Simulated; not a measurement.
# Electron bands of ZrB₂

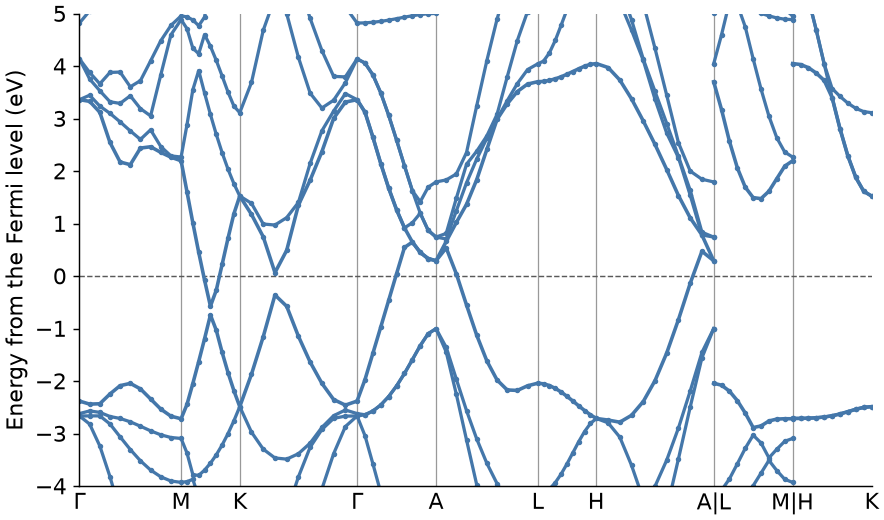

ZrB₂ (space group P6/mmm, No. 191), with a = 3.170 Å and c = 3.533 Å. The plot shows bands calculated with the PBE functional (a plane-wave cutoff of 420 eV and 12 × 12 × 10 k-points). Dots are the computed points. Zero is the Fermi level.

There is no gap: two bands pass through the Fermi level on the path. The lowest of them runs from −2.88 eV between M and L (about 50 % of the way from M) to 0.65 eV between A and Γ (about 30 % of the way from A). Another, higher up, runs from −0.57 eV between M and K (about 50 % of the way from M) to 4.05 eV at H.

The run (SCF, bands and DOS, PBE, ZrB2, 3 atoms, k-mesh 12×12×10, cutoff 420 eV, dense mesh 24×24×18) took 3.9 s on 4 threads of Arm Neoverse V2, shared host.
